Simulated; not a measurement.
**Dy⁺: atomic calculation**

Dy⁺ (Z = 66, 65 electrons) in the configuration [Xe] 4f9 6s2 (high spin). Computed at this level: scalar-relativistic Kohn-Sham, LDA (Slater exchange, Perdew-Wang correlation), spin-polarised, spherical densities, finite nucleus (the in-house radial solver).

The input:
```
Z 66
configuration [Xe] 4f9 6s2
relativity scalar-relativistic
functional lda,pw
spin polarised
nucleus finite rms 5.2218 fm
c 137.035999084
```

Energies in input and log are in hartree, lengths in bohr (the nuclear radius in fm).

Hardware: 1 CPU thread, shared host.

Log:
```
1s      1   1.0000       -1970.35608500
2s      1   1.0000        -328.64302712
2p      1   3.0000        -291.83277675
3s      1   1.0000         -73.63555000
3p      1   3.0000         -62.33098791
3d      1   5.0000         -47.73987596
4s      1   1.0000         -15.07907465
4p      1   3.0000         -11.34915692
4d      1   5.0000          -6.26404276
4f      1   7.0000          -0.72579590
5s      1   1.0000          -2.30365313
5p      1   3.0000          -1.39529523
6s      1   1.0000          -0.39527261
1s      2   1.0000       -1970.35608889
2s      2   1.0000        -328.63971947
2p      2   3.0000        -291.83037491
3s      2   1.0000         -73.55744035
3p      2   3.0000         -62.25344061
3d      2   5.0000         -47.67936561
4s      2   1.0000         -14.91554137
4p      2   3.0000         -11.18811418
4d      2   5.0000          -6.10700742
4f      2   2.0000          -0.58735291
5s      2   1.0000          -2.22745590
5p      2   3.0000          -1.33906064
6s      2   1.0000          -0.38778381
Etot -12148.068704316582
Ekin 13100.629873717353
Encl -29699.15052699427
Eh 4705.088749994759
Exc -254.6368010344234
err 2.618706345968778e-09
it 16
```

Orbitals:

```
orbital  occupation  energy (eV)  ⟨r⟩ (bohr)  outer maximum (bohr)
1s down           1     −53616.1     0.02113                0.0134
  1s up           1     −53616.1     0.02113                0.0134
  2s up           1      −8942.8     0.08984                0.0761
2s down           1      −8942.7     0.08984                0.0761
  2p up           3      −7941.2     0.07948                0.0617
2p down           3      −7941.1     0.07948                0.0617
  3s up           1      −2003.7      0.2349                 0.216
3s down           1      −2001.6      0.2347                 0.216
  3p up           3      −1696.1      0.2337                 0.212
3p down           3      −1694.0      0.2335                 0.212
  3d up           5      −1299.1      0.2123                 0.173
3d down           5      −1297.4      0.2121                 0.173
  4s up           1     −410.323      0.5297                 0.494
4s down           1     −405.873      0.5299                 0.494
  4p up           3     −308.826      0.5611                 0.516
4p down           3     −304.444      0.5614                 0.516
  4d up           5     −170.453      0.6077                 0.534
4d down           5     −166.180      0.6087                 0.534
  5s up           1      −62.686       1.272                  1.14
5s down           1      −60.612       1.286                  1.15
  5p up           3      −37.968       1.487                  1.29
5p down           3      −36.438       1.509                  1.31
  4f up           7      −19.750      0.8018                 0.533
4f down           2      −15.983      0.8309                 0.535
  6s up           1      −10.756       3.410                  3.01
6s down           1      −10.552       3.454                  3.06
```

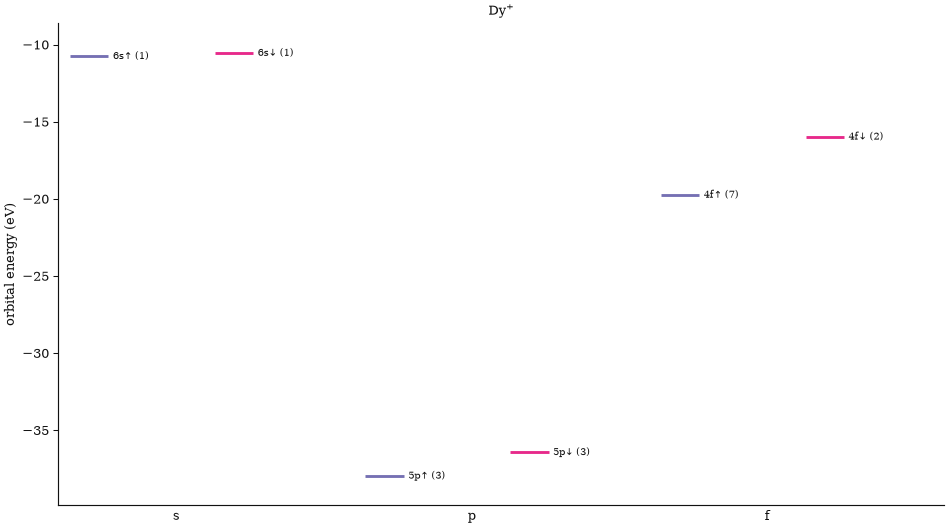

Fig. 1: The outer levels are drawn by angular momentum (occupations in brackets, up spins at the left of each column and down spins at the right). The highest occupied level is 6s down at −10.6 eV. From the top down the occupied levels run 6s down (−10.6 eV), 6s up (−10.8 eV), 4f down (−16.0 eV), 4f up (−19.7 eV), 5p down (−36.4 eV), 5p up (−38.0 eV). The largest exchange splitting (down less up) among the shells drawn in both spins is that of 4f, 3.77 eV. The open 4f shell lies under a filled one.

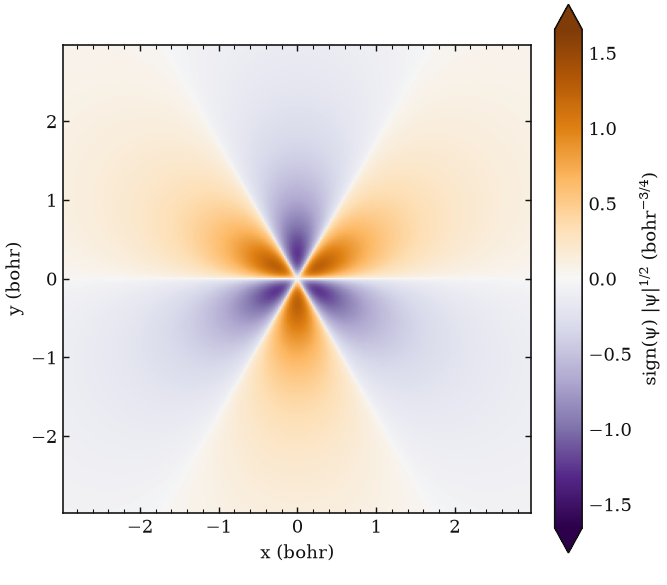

Fig. 2: The 4f(y(3x²−y²)) orbital of down spin. In the xy plane through the nucleus, the colour gives the signed square root of ψ. The radial function comes from the spherical calculation and is multiplied by a real spherical harmonic; the overall sign is chosen so that the largest lobe of P(r) is positive; at the scalar-relativistic level it is the large component. It has three nodal planes that hold the z axis and no radial node. The maximum of P² lies at 0.535 bohr, ⟨r⟩ = 0.831 bohr, 90 % of the charge lies within 1.44 bohr, and the eigenvalue is −16.0 eV, with 2 electrons in the shell for this spin.

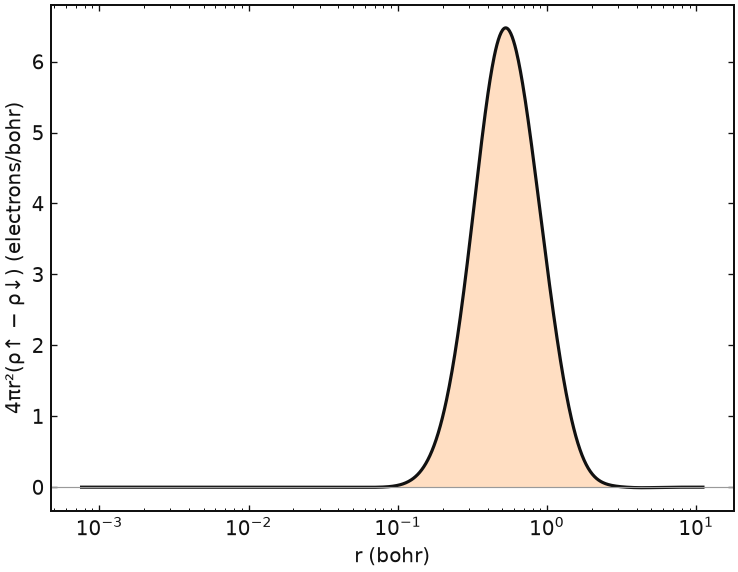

Fig. 3: The radial spin density. The curve integrates to 5 unpaired electrons, held by 4f (+5). Its largest value, 6.48 electrons/bohr, lies near r = 0.53 bohr. Regions of the opposite sign hold 0.017 electrons in all, from the polarisation of filled shells.

Results in brief:

| quantity | value |
| --- | --- |
| outcome | converged |
| total energy | −12148.0687 hartree |
| kinetic energy | 13100.6299 hartree |
| electron–nucleus energy | −29699.1505 hartree |
| Hartree energy | 4705.0887 hartree |
| exchange–correlation energy | −254.636801 hartree |
| radius at density 0.001 e/bohr³ | 4.76 bohr |
| SCF iterations | 16 |

Run time: the run behind this took 0.29 s of wall time on one thread (processor not recorded).
